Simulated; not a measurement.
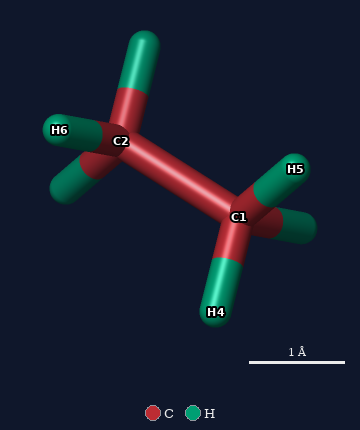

**Figure 1.** The structure (stick view, seen at an oblique angle; atoms are numbered from 1 in the order of the input).

## Single-point calculation, with input and output: C$_{2}$H$_{6}$

C$_{2}$H$_{6}$, computed with RKS wB97X-V/def2-TZVPP.

The geometry comes from this level: PBE0-D4/def2-TZVP.

### Log
```
Functional definition: wB97X-V
  name "wB97X-V"
  cite "Mardirossian & Head-Gordon, Phys. Chem. Chem. Phys. 16, 9904 (2014) doi:10.1039/C3CP54374A"
  cite "Becke, J. Chem. Phys. 107, 8554 (1997) doi:10.1063/1.475007"
  cite "Vydrov & Van Voorhis, J. Chem. Phys. 133, 244103 (2010) doi:10.1063/1.3521275"
  parameter omega = 0.3/bohr
  parameter cx = 0.167
  parameter cx1 = 0.603
  parameter cx2 = 1.194
  parameter css0 = 0.556
  parameter css1 = -0.257
  parameter cos0 = 1.219
  parameter cos1 = -1.850
  parameter b = 6.0
  parameter c = 0.01
  exchange = spin_sum(e_x_unif_sr(omega)*poly(b97_u_x, 1 - cx, cx1, cx2)) + cx*exact_x_sr(omega) + exact_x_lr(omega)
  correlation = spin_sum(e_c_pw_same_spin*poly(b97_u_same, css0, css1))
      + integral(e_c_pw_opposite_spin*poly(b97_u_opposite, cos0, cos1)) + vv10(b, c)
714 factors; their error is unknown
204 factors; integrals over basis functions are off by at most 9.0e-6 eV
mean field evaluation 1: about -2169.3457 eV, gradient 3.7e1 eV
mean field evaluation 2: about -2170.8154 eV, gradient 2.6e1 eV
mean field evaluation 4: about -2172.3247 eV, gradient 2.5e-1 eV
mean field evaluation 8: about -2172.3155 eV, gradient 6.0e-2 eV
mean field -2172.31552192 eV, -79.8311229822 hartree, gradient 7.1e-5 eV, S^2 0.000000; 0 other end points of the search recorded, 0 dependent functions left out
reference -2172.31552029 eV, -79.8311229222 hartree; 9, 9 occupied and 137, 137 virtual orbitals, 714 factors
Total energy: -2172.31552029 eV, -79.8311229222 hartree
```

This output came from the following input.

### The input
```yaml
crystal:
  periodic: [false, false, false]
  atoms:
    - {symbol: C, position_ang: [0.386669, 1.181425, -0.088964]}
    - {symbol: C, position_ang: [1.520233, 0.177288, 0.025409]}
    - {symbol: H, position_ang: [-0.469229, 0.758020, -0.620124]}
    - {symbol: H, position_ang: [0.700096, 2.075999, -0.632471]}
    - {symbol: H, position_ang: [0.036306, 1.501526, 0.895286]}
    - {symbol: H, position_ang: [2.376812, 0.601318, 0.554951]}
    - {symbol: H, position_ang: [1.869300, -0.144068, -0.958890]}
    - {symbol: H, position_ang: [1.207341, -0.716563, 0.570393]}
basis:
  gaussian: {orbitals: def2-TZVPP}
hamiltonian: {xc: {name: wB97X-V}}
```

Command:
```bash
dft run in.yaml --threads 4 --pin off --events-out ev --progress --plain --max-ram 9574MiB
```

### Results in brief

```json
{"quantity": "outcome", "value": "converged"}
{"quantity": "total energy", "value": "−2172.3155 eV"}
{"quantity": "SCF solution under orbital rotations", "value": "stable"}
{"quantity": "hardware", "value": "4 threads of Arm Neoverse V2, 23 GiB of memory available, shared host"}
{"quantity": "wall time", "value": "1.8 s (CPU time 6.6 s)"}
{"quantity": "peak memory", "value": "0.49 GiB"}
```
